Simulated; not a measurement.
# Quasiparticle gap of CdGa2Se4 (I-4)

Wanted: the gap of CdGa2Se4 (I-4) with a many-body correction, and the time that it takes.

Method: LDA, then G0W0 on it, plane waves, PAW.

**1. Starting point**

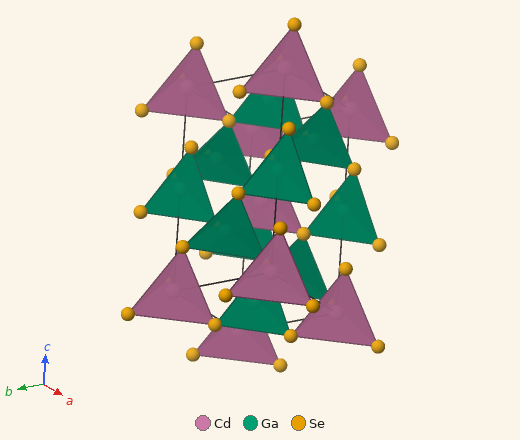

The cell as given, from a free direction (cadmium pink, gallium teal, selenium orange). This picture shows the conventional cell, with its axes. Some periodic images of atoms are drawn too.

Geometry: measured cell, ions relaxed with LDA. The runs that relaxed it are not among those shown.

The logs state that the PAW files were generated under PBE.

**2. The LDA band structure**

Levels along a band path and on the mesh show where this functional puts the band edges.

This step: DFT, LDA, plane waves, PAW; PAW set soft_1.

Contents of input.yaml:

```yaml
crystal:
  lattice:
    - [-2.8715, 2.8715, 5.365]
    - [2.8715, -2.8715, 5.365]
    - [2.8715, 2.8715, -5.365]
  atoms:
    - { symbol: Cd, position: [0.0, 0.0, 0.0] }
    - { symbol: Ga, position: [0.75, 0.25, 0.5] }
    - { symbol: Ga, position: [0.5, 0.5, 0.0] }
    - { symbol: Se, position: [0.3968223944, 0.4127217193, 0.5321185268] }
    - { symbol: Se, position: [0.5872782807, 0.1193968075, -0.0158993249] }
    - { symbol: Se, position: [0.8806031925, 0.8647038676, 0.4678814732] }
    - { symbol: Se, position: [0.1352961324, 0.6031776056, 1.0158993249] }
kpoints:
  mp_grid: { grid: [6, 6, 6] }
  band_path:
    path:
      - [[0.0, 0.0, 0.0], [0.0, 0.0, 0.5], [0.25, 0.25, 0.25], [0.0, 0.5, 0.0], [0.0, 0.0, 0.0], [0.5, 0.5, -0.5], [0.32161734, 0.67838266, -0.32161734]]
      - [[-0.32161734, 0.32161734, 0.32161734], [0.0, 0.0, 0.0]]
      - [[0.0, 0.0, 0.5], [-0.14323468, 0.14323468, 0.5]]
      - [[0.5, 0.5, -0.14323468], [0.5, 0.5, -0.5]]
    npoints: 10
hamiltonian:
  xc: lda
  pseudopotentials: { kind: paw, paw: { folder: soft_1 }, xc_functional: pbe }
scf:
  occupations: { method: fermi_dirac, width: 0.02 }
  n_extra_bands: 6
output:
  eigenvalues: true
```

Run with:

```bash
$ dft run input.yaml --threads 24 --pin off --max-ram 82944MiB --backend cuda --events-out ev --progress --plain --runs-dir out --devices 1 --max-vram 78GiB
```

Numbers of over 12 decimals in the logs are rounded to 6 here.

Output:

```text
scf.n_extra_bands = 6 over 55 filled bands (N_el = 110.0): the run solves 61 bands
GPUs: using 1 of 1 available (devices: 1).
Engine: dft, aarch64-unknown-linux-gnu
Pseudopotentials: kind: paw
Pseudopotential: Cd, paw, valence charge 20, recommended cutoff 420 eV (normal), soft_1/Cd.paw
Pseudopotential: Ga, paw, valence charge 13, recommended cutoff 420 eV (normal), soft_1/Ga.paw
Pseudopotential: Se, paw, valence charge 16, recommended cutoff 420 eV (normal), soft_1/Se.paw
Functional definition: SPW92
  exchange = slater_x
  correlation = pw_c
concurrent solve slots: 18 of 24 are kept, ahead of what memory takes: no pass of the eigensolver takes more rounds on 18
device memory: the entry about to start is reckoned to put 14.6 GiB on a device that reports 162.8 GiB free (of which the cap on the GPU budget leaves the run 78.0 GiB)
GPU FFT provider: cuFFT
GPU libraries: cuBLAS 13.8.1, cuFFT 12.4.0, cuSOLVER 12.3.2
GPU matrix products: emulated (plane waves: as basis.precision tells), large ones in fixed point in workspaces of 1.00 GiB
Crystal: 7 atoms, lattice volume = 176.949 Å³
Basis set: ecut = 420 eV, 3457 PW (Γ)
Bands: 61, of which v1, the nominal top of the filled ones, is band 55 counted from 1 (54 counted from 0)
Symmetry: 4 space group operations
Space group: I-4 (ITA 82), of the structure as read, at distance tolerance 5.6e-5 Å
k-points: 36 of 216 (time reversal used)
Non-local potential: Cd, projectors of the file, l = 0: 3, l = 1: 2, l = 2: 2, l = 3: 1
Non-local potential: Ga, projectors of the file, l = 0: 2, l = 1: 2, l = 2: 3, l = 3: 1
Non-local potential: Se, projectors of the file, l = 0: 2, l = 1: 2, l = 2: 3, l = 3: 1
PAW form: soft (Blöchl's): semilocal exchange-correlation on the pseudo side does not see the compensation charge
PAW frozen core: Cd, regenerated for the run's functional, and the local potential with it (the file was generated under x = pbe(κ = 0.804, μ = 0.219515), c = pbe(β = 0.066725))
PAW frozen core: Ga, regenerated for the run's functional, and the local potential with it (the file was generated under x = pbe(κ = 0.804, μ = 0.219515), c = pbe(β = 0.066725))
PAW frozen core: Se, regenerated for the run's functional, and the local potential with it (the file was generated under x = pbe(κ = 0.804, μ = 0.219515), c = pbe(β = 0.066725))
PAW one-centre angular grid: Cd, 590 points (default); XC on 64 Gauss nodes
PAW one-centre angular grid: Ga, 590 points (default); XC on 64 Gauss nodes
PAW one-centre angular grid: Se, 590 points (default); XC on 64 Gauss nodes
Initial density: superposition of atomic densities (chi_scale 0.1, normalization cell, long waves kept (reshape's long-wave potential 0.03 eV rms))
Initial wavefunctions: pseudopotential atomic-orbital guess
GPU buffer pool allocated for 91125 grid points (all kernels)
GPU transforms: local potential and band sums: pruned to the plane-wave sphere, on 45×45×45
Functional: x = slater, c = lda
SCF iter   1: F=—  HF=-37070.927815 eV  |F-HF|=—  |Δ(HF+E_count)|=         —  Δρ=5.37e-2  dr2=5.24e0  ethr=3.10e-3  ⟨swp⟩=6.0  Hψ=7901  notcnv=0
preconditioner: auto → Resta (q_TF=auto, 2.520 Å⁻¹)  ε∞=3.7  [insulator: Δε(μ)=1.062 eV  Ē_g=13.276 eV  σ=0.020 eV  W_gap=1.00  n_scr=60 (ndim 8)  ℏωp=22.0 eV  f_vac=0.048  D(μ)=0.00/eV (n_scr^D=0)  ε∞_Penn≈3.7]
SCF iter   2: F=—  HF=-37069.307619 eV  |F-HF|=—  |Δ(HF+E_count)|=    1.62e0  Δρ=2.14e-2  dr2=6.73e-1  ethr=3.10e-3  ⟨swp⟩=3.0  Hψ=4908  notcnv=0  defer=56
SCF iter   3: F=—  HF=-37069.017698 eV  |F-HF|=—  |Δ(HF+E_count)|=   2.90e-1  Δρ=8.51e-3  dr2=1.05e-1  ethr=6.12e-4  ⟨swp⟩=2.9  Hψ=3487  notcnv=0  defer=56
SCF iter   4: F=—  HF=-37068.983254 eV  |F-HF|=—  |Δ(HF+E_count)|=   3.44e-2  Δρ=2.22e-3  dr2=8.84e-3  ethr=9.55e-5  ⟨swp⟩=3.0  Hψ=3936  notcnv=0  defer=56
SCF iter   5: F=—  HF=-37068.981645 eV  |F-HF|=—  |Δ(HF+E_count)|=   1.61e-3  Δρ=8.89e-4  dr2=1.85e-3  ethr=8.04e-6  ⟨swp⟩=2.0  Hψ=3561  notcnv=0  defer=57
SCF iter   6: F=—  HF=-37068.982080 eV  |F-HF|=—  |Δ(HF+E_count)|=   4.35e-4  Δρ=2.60e-4  dr2=1.71e-4  ethr=1.69e-6  ⟨swp⟩=2.0  Hψ=3279  notcnv=0  defer=57
SCF iter   7: F=—  HF=-37068.981534 eV  |F-HF|=—  |Δ(HF+E_count)|=   5.46e-4  Δρ=6.35e-5  dr2=8.87e-6  ethr=1.55e-7  ⟨swp⟩=2.6  Hψ=4169  notcnv=0  defer=57
SCF iter   8: F=—  HF=-37068.982175 eV  |F-HF|=—  |Δ(HF+E_count)|=   6.41e-4  Δρ=2.45e-5  dr2=9.87e-7  ethr=8.07e-9  ⟨swp⟩=2.0  Hψ=3979  notcnv=0  defer=57
SCF iter   9: F=-37068.982175 eV  HF=-37068.982175 eV  |F-HF|=1.31e-9  |Δ(HF+E_count)|=   8.12e-7  Δρ=6.39e-6  dr2=7.56e-8  ethr=9.09e-11  ⟨swp⟩=8.1  Hψ=9283  notcnv=0
SCF 1 converged in 9 iterations: F = -37068.982175 eV  dr2 = 7.56e-8
  greatest PAW one-centre occupation: 1.001 electrons in one spin orbital (limit 2), on the Cd atom at site 0 (counted from 0), in its partial waves of l = 0
device memory: the entry about to start is reckoned to put 11.1 GiB on a device that reports 162.5 GiB free (of which the cap on the GPU budget leaves the run 78.0 GiB)
NSCF: frozen V_eff on 94 k-points, pencils in batches of 32, up to order 272
SCF converged after 9 iterations
Free energy (F): -37068.982175 eV
Harris-Foulkes:  -37068.982175 eV  (|F-HF|=1.31e-9)
Internal energy: -37068.982175 eV  (E = F + TS)
E sigma→0 (E₀):  -37068.982175 eV
Fermi energy:    7.095928 eV
--- Per-component energies (eV) ---
  E_band       = -2271.707395
  E_kinetic    = 1109.645165
  E_local      = -18086.617976  (includes V_loc(G=0)·N_el)
  E_nonlocal   = -1455.712840
  E_hartree    = 9495.448917
  E_xc         = -620.050759
  E_vxc        = -670.239537  (∫ρ·V_xc dr)
  E_paw        = -15979.521405  (= ΣΔE_a)
  E_vpaw       = -2159.659076  (= ΣTr[D̂ρ^β])
  E_aug_tail   = -0.001662  (compensation charges beyond the density's cutoff)
  E_ewald      = -11545.264587
  E_core_change = 13.092972  (= ΣΔE_core)
  E_smearing   = -0.000000  (= −TS)
  E_closure    = -0.000000  (closes the sum)
  Σ components = -37068.982175   (vs F -37068.982175, Δ=0.00e0)
--- Band table (eV; the first three rows and the last of 36) ---
  k-point 0: bands = [... 51 lower, 4.6532, 6.3060, 6.4449, 6.4449, 7.7319, 9.3191, 9.3864, 11.3156, ... 2 higher]
  k-point 1: bands = [... 51 lower, 4.9554, 5.3768, 6.0580, 6.3691, 8.7676, 9.3999, 10.2673, 10.6482, ... 2 higher]
  k-point 2: bands = [... 51 lower, 5.2007, 5.3629, 5.8658, 6.1768, 9.2234, 9.4224, 9.8396, 10.9911, ... 2 higher]
  k-point 35: bands = [... 51 lower, 5.1136, 5.1136, 5.5931, 5.5931, 8.9137, 9.0673, 9.3495, 9.3495, ... 2 higher]
```

Wall time 1.8 s (1 × NVIDIA GB200 (shared by 2 runs) with 24 threads of Arm Neoverse V2, shared host); peak memory 0.98 GiB.

Numbers from this step:

```yaml
filled_bands: 55
gap: 1.287 eV
valence_top_at: Γ
conduction_bottom_at: Γ
least_direct_gap: 1.287 eV
```

Over mesh and path the gap is 1.287 eV, direct, at k = Γ.

The electronic bands at the labelled points (eV, zero at the top of the highest nominally filled band):

| point | band 52 | band 53 | band 54 | band 55 | band 56 | band 57 | band 58 | band 59 |
| --- | --- | --- | --- | --- | --- | --- | --- | --- |
| Γ | -1.79 | -0.14 | 0.00 | 0.00 | 1.29 | 2.87 | 2.94 | 4.87 |
| X | -0.90 | -0.71 | -0.45 | -0.36 | 2.01 | 2.36 | 3.68 | 4.60 |
| P | -0.88 | -0.86 | -0.66 | -0.60 | 2.61 | 2.79 | 2.92 | 4.60 |
| N | -1.46 | -1.06 | -0.96 | -0.37 | 3.23 | 3.50 | 4.03 | 4.50 |
| Γ | -1.79 | -0.14 | 0.00 | 0.00 | 1.29 | 2.87 | 2.94 | 4.87 |
| M | -1.33 | -1.33 | -0.85 | -0.85 | 2.47 | 2.62 | 2.90 | 2.90 |
| S | -1.48 | -1.37 | -0.59 | -0.40 | 2.87 | 3.36 | 3.48 | 3.97 |
| jump to S0 | -1.48 | -1.37 | -0.59 | -0.40 | 2.87 | 3.36 | 3.48 | 3.97 |
| Γ | -1.79 | -0.14 | 0.00 | 0.00 | 1.29 | 2.87 | 2.94 | 4.87 |
| jump to X | -0.90 | -0.71 | -0.45 | -0.36 | 2.01 | 2.36 | 3.68 | 4.60 |
| R | -0.98 | -0.77 | -0.69 | -0.45 | 2.36 | 2.68 | 3.90 | 4.71 |
| jump to G | -0.98 | -0.77 | -0.69 | -0.45 | 2.36 | 2.68 | 3.90 | 4.71 |
| M | -1.33 | -1.33 | -0.85 | -0.85 | 2.47 | 2.62 | 2.90 | 2.90 |

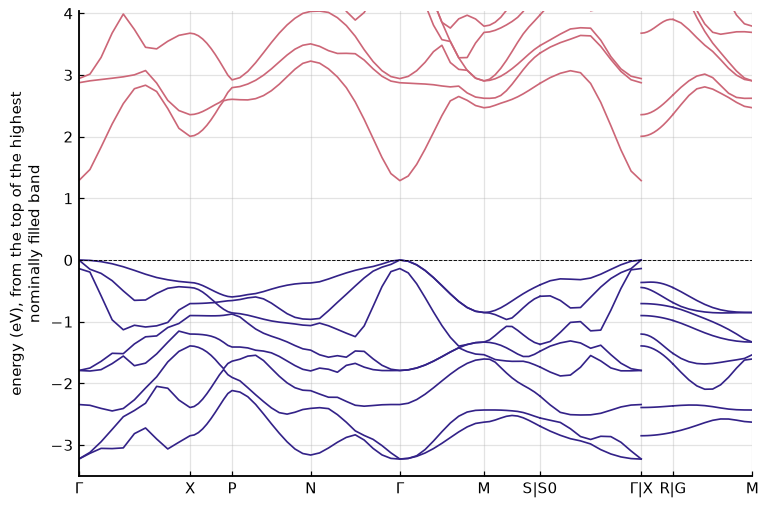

Electronic bands along the path; lines of filled and empty bands in two colours.

**3. The quasiparticle correction**

G0W0 replaces the xc potential by a self-energy built once from the orbitals of the start. Levels are corrected in the window of bands that the input names, at points of the mesh.

This step: G0W0 on LDA, plane waves, PAW; PAW set soft_1.

input.yaml, the sections that differ from step 2:

```yaml
kpoints:
  mp_grid: { grid: [4, 4, 4] }
scf:
  occupations: { method: fixed }
gw:
  n_empty_bands: 970
  ecut_chi: 180.0
  qp_bands: [v2, c2]
  qp_kpoints: band_edges
  screening: { model: contour_deformation }
# crystal, hamiltonian: as in step 2
# output: removed
```

Output:

```text
GPUs: using 1 of 1 available (devices: 1).
[...]
Crystal: 7 atoms, lattice volume = 176.949 Å³
Basis set: ecut = 420 eV, 3457 PW (Γ)
Bands: 66, of which v1, the nominal top of the filled ones, is band 55 counted from 1 (54 counted from 0)
Symmetry: 4 space group operations
[...]
k-points: 14 of 64 (time reversal used)
[...]
SCF iter   1: F=—  HF=-37070.924277 eV  |F-HF|=—  |Δ(HF+E_count)|=         —  Δρ=5.37e-2  dr2=5.23e0  ethr=3.10e-3  ⟨swp⟩=4.9  Hψ=2721  notcnv=0  defer=121
[...]
SCF iter   9: F=-37068.978878 eV  HF=-37068.978878 eV  |F-HF|=2.37e-8  |Δ(HF+E_count)|=   3.99e-7  Δρ=5.68e-6  dr2=5.96e-8  ethr=9.09e-11  ⟨swp⟩=10.9  Hψ=4193  notcnv=0
SCF 1 converged in 9 iterations: F = -37068.978878 eV  dr2 = 5.96e-8
[...]
NSCF: frozen V_eff on 14 k-points
[...]
SCF converged after 9 iterations
[...]
gw.qp_kpoints: band_edges: 12 of 14 stored k-points solved, in 1 pass; an edge of the gap read off the rows below is read off those points alone
    valence top: of the k-points left out ik 8 came nearest to being solved in a further pass, in band 55 (counted from 1, as in the quasiparticle table): it holds the edge there only if its correction is more favourable than any solved in that band by at least 0.599 eV; those differ by 0.053 eV
    conduction bottom: of the k-points left out ik 8 came nearest to being solved in a further pass, in band 56 (counted from 1, as in the quasiparticle table): it holds the edge there only if its correction is more favourable than any solved in that band by at least 1.277 eV; those differ by 0.113 eV
    ik  band        ε_KS         Σx   Σc(E_QP)       V_xc       Z   E_QP_lin       E_QP  E_QP is
     0    54      6.4454   -18.6499     1.4421   -16.6224  0.7569     5.8522     5.8600  root
     0    55      6.4454   -18.6499     1.4421   -16.6224  0.7569     5.8522     5.8600  root
     0    56      7.7320   -10.3393    -3.5888   -14.4087  0.7854     8.2164     8.2125  root
     0    57      9.3194    -8.9819    -3.9850   -13.4376  0.7778     9.7947     9.7901  root
     1    54      5.7909   -17.2540     1.7650   -14.8693  0.7453     5.1603     5.1711  root
     1    55      6.2771   -18.3631     1.5591   -16.2001  0.7535     5.6643     5.6732  root
     1    56      9.2225   -11.0927    -3.9454   -15.5410  0.7690     9.7307     9.7253  root
     1    57      9.4475    -8.3706    -3.9925   -12.7982  0.7816     9.8865     9.8826  root
     2    54      5.9996   -17.9045     1.6563   -15.6407  0.7506     5.3827     5.3922  root
     2    55      6.0807   -17.9226     1.6918   -15.6168  0.7485     5.4568     5.4667  root
     2    56      8.4506    -9.8605    -3.8572   -14.2242  0.7836     8.9618     8.9570  root
     2    57      8.8015    -9.8527    -3.8303   -14.1780  0.7782     9.3013     9.2965  root
     3    54      6.0241   -18.0811     1.5716   -15.9148  0.7530     5.4207     5.4295  root
     3    55      6.2782   -18.0503     1.5376   -15.9148  0.7534     5.6716     5.6803  root
     3    56      9.0072   -11.2397    -3.7887   -15.4955  0.7725     9.4785     9.4742  root
     3    57      9.7900    -9.4997    -4.1500   -14.1440  0.7712    10.2898    10.2841  root
     4    54      5.7209   -17.8175     1.8101   -15.3859  0.7464     5.0886     5.0993  root
     4    55      6.0480   -17.7221     1.6961   -15.4064  0.7484     5.4183     5.4285  root
     4    56      9.1972   -10.5787    -3.9543   -15.0395  0.7725     9.7091     9.7037  root
     4    57      9.4828   -10.3185    -4.1087   -14.9565  0.7710    10.0184    10.0121  root
     5    54      5.8439   -17.8467     1.7447   -15.4850  0.7478     5.2167     5.2269  root
     5    55      6.0556   -17.8462     1.6847   -15.5469  0.7493     5.4313     5.4412  root
     5    56      9.1870   -10.5476    -3.9541   -15.0095  0.7728     9.7002     9.6948  root
     5    57      9.4379   -10.2499    -4.0563   -14.8158  0.7715     9.9532     9.9475  root
     6    54      5.4828   -17.8785     1.7121   -15.5656  0.7501     4.8725     4.8822  root
     6    55      6.0728   -17.5595     1.7006   -15.2375  0.7480     5.4411     5.4514  root
     6    56      9.6703   -11.0901    -4.2058   -15.8476  0.7624    10.2293    10.2219  root
     6    57      9.9498   -10.0826    -4.2821   -14.8972  0.7654    10.4894    10.4822  root
     7    54      6.0475   -18.1546     1.6580   -15.8843  0.7509     5.4256     5.4352  root
     7    55      6.1934   -18.0933     1.5934   -15.8961  0.7525     5.5806     5.5897  root
     7    56      8.8897   -10.1028    -3.9133   -14.5257  0.7773     9.4045     9.3993  root
     7    57      9.4212    -9.1796    -4.0006   -13.6418  0.7773     9.8873     9.8828  root
     9    54      6.0294   -18.0283     1.5811   -15.8476  0.7527     5.4209     5.4299  root
     9    55      6.0294   -18.0283     1.5811   -15.8476  0.7527     5.4209     5.4299  root
     9    56      8.7862   -10.2931    -3.7209   -14.4527  0.7799     9.2286     9.2250  root
     9    57      9.2670    -9.0781    -3.9677   -13.5210  0.7777     9.7469     9.7422  root
    10    54      5.4937   -17.1989     1.8766   -14.6938  0.7405     4.8532     4.8652  root
    10    55      6.1487   -18.1484     1.6047   -15.9420  0.7522     5.5381     5.5471  root
    10    56      9.2771    -9.9474    -3.9808   -14.4218  0.7738     9.7758     9.7706  root
    10    57      9.4137    -9.3777    -4.0061   -13.8563  0.7759     9.8909     9.8861  root
    11    54      5.7643   -17.9543     1.7202   -15.6256  0.7495     5.1462     5.1560  root
    11    55      6.1407   -17.8604     1.7034   -15.5336  0.7489     5.5072     5.5174  root
    11    56      9.4852   -10.3910    -4.1128   -15.0364  0.7688    10.0242    10.0177  root
    11    57      9.9830   -10.1691    -4.3647   -15.1025  0.7649    10.5600    10.5517  root
    13    54      5.5936   -17.4297     1.9208   -14.8700  0.7423     4.9426     4.9547  root
    13    55      5.5936   -17.4297     1.9208   -14.8700  0.7423     4.9426     4.9547  root
    13    56      8.9140    -9.1314    -3.8698   -13.4625  0.7813     9.3794     9.3752  root
    13    57      9.0677    -9.6145    -3.9279   -14.0394  0.7767     9.5698     9.5647  root
```

Wall time 1.9 min (1 × NVIDIA GB200 (shared by 2 runs) with 24 threads); peak memory 4.6 GiB; 4.4 min of CPU time.

Numbers from this step:

| Quantity | Value |
| --- | --- |
| bands summed | 1025 |
| RPA ε∞ on this mesh (eigenvalues) | 7.954, 8.291, 8.291 |
| plane waves in the screening matrix | 975 |
| q-points in the mesh | 64 |
| G0W0 gap over the corrected points | 2.353 eV |
| k of the valence top | 0, 0, 0 |
| k of the conduction bottom | 0, 0, 0 |
| starting gap on the mesh | 1.287 eV |
| Z at the valence top | 0.7569 |
| Z at the conduction bottom | 0.7854 |
| least direct G0W0 gap over the corrected points | 2.353 eV |

Over 12 of 14 irreducible mesh points the G0W0 gap is 2.353 eV, direct, at k = Γ. The LDA gap of this run on the mesh is 1.287 eV. The two states that bound the G0W0 gap lie that far apart at the start, so the correction of the gap is 2.353 − 1.287 = +1.066 eV. The start of this run differs from the step before in mesh (6×6×6 and 4×4×4).

Labels follow the order of the start: v1 is the top filled band, c1 the lowest empty one; levels that stay degenerate share a row, the window can cut a multiplet, doubted levels are not marked in this list, bands outside the window were not corrected, and the list may be a part of the corrected levels. The levels before and after the correction (eV, zero at the valence-band top of each column):

|  | conduction bottom | valence top |
| --- | --- | --- |
| Kohn-Sham | 1.29 | 0.00 |
| G0W0 | 2.35 | 0.00 |

|  | level | occupation | energy (eV) |
| --- | --- | --- | --- |
| Kohn-Sham | Γ v2-v1 | 2 | 0.000 |
| Kohn-Sham | Γ c1 | 0 | 1.287 |
| Kohn-Sham | Γ c2 | 0 | 2.874 |
| G0W0 | Γ v2-v1 | 2 | 0.000 |
| G0W0 | Γ c1 | 0 | 2.353 |
| G0W0 | Γ c2 | 0 | 3.930 |

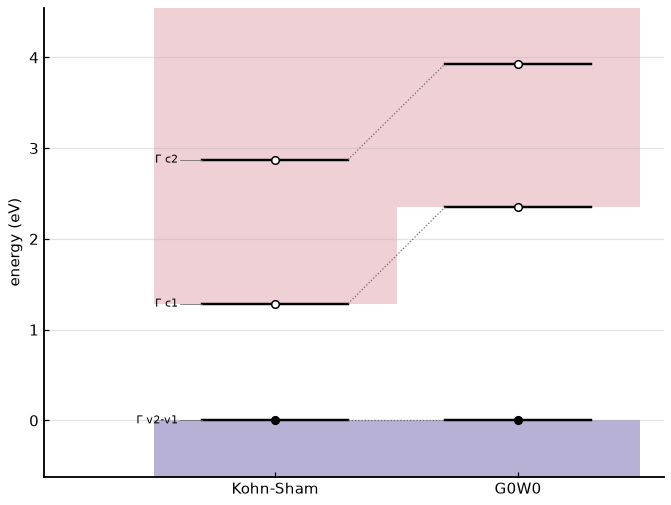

Levels before and after the correction. Shaded: valence and conduction bands. Filled marks are occupied levels, open marks empty ones.

The parts of the quasiparticle energy for the two states that bound the G0W0 gap, in eV on the run's own scale (QP = start + Σx + Σc − Vxc, with Σc at the quasiparticle energy):

| edge | k | band | start | Σx | Σc | Vxc | Z | QP |
| --- | --- | --- | --- | --- | --- | --- | --- | --- |
| valence top | Γ | 54 | 6.445 | −18.650 | 1.442 | −16.622 | 0.757 | 5.860 |
| conduction bottom | Γ | 56 | 7.732 | −10.339 | −3.589 | −14.409 | 0.785 | 8.213 |

(Continued in part 2 of 2.)

[Paths, hosts, dates, memory and timing lines, banners, echoed tables and standing remarks are left out of the program output.]

[Logs are printed without paths, hosts, clocks, repeated set-up lines and the standing remarks that a program may print on its own settings, such as how far it seeks lower states.]

[Runs of the session that timed out or met a known fault of the program may be left out.]

[Cells called generated may have been cut or substituted from an entry of the Crystallography Open Database or the Materials Project.]

[Hosts, paths, dates, database ids (printed as entryN), source tags and the programs' standing remarks are cut or masked in the printed files.]

[Where an RPA ε∞ is given, it is that of the G0W0 mesh and is not shown converged in it. Names of k-points follow the symmetry that the program found, which can be lower than the space group named. Band edges on a path are those of the sampled points; other points can move an edge, and change direct to indirect where valleys lie close.]

[Hybrid gaps are those of their k-mesh and are not shown converged in it.]
